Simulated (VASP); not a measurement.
# FeS₂: density of states by element and shell

Marcasite (FeS₂), orthorhombic, space group Pnnm (No. 58), a = 4.350 Å, b = 5.318 Å and c = 3.332 Å. Calculated in VASP with the LDA+U functional (9 × 8 × 12 k-points). An effective U acts on Fe d (4 eV). The curves are smoothed (Gaussian, σ = 0.1 eV). Projections count the spheres around the atoms, so they don't add up to the total; percentages are shares of the projected part. Zero is the top of the valence band.

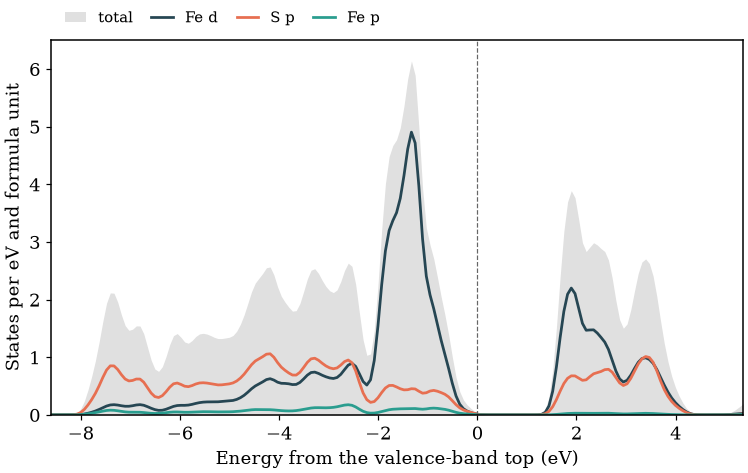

At the top of the valence band, within 1 eV of its edge, the states are mostly Fe d (71 %) with S p (22 %). A gap of 1.4 eV follows; the lowest empty states (up to 1.5 eV above the edge) are mostly Fe d (65 %) with S p (28 %). The tallest filled peak in the plot stands near −1.3 eV and is mainly Fe d (87 %).

The cell's volume is 4 % below the measured one.

Run time: 3.1 min on 8 MPI ranks of AMD EPYC 7R43 (Zen 3), shared host (VASP, SCF and DOS, LDA+U, spin-polarised, FeS2, 6 atoms, k-mesh 9×8×12, cutoff 400 eV).
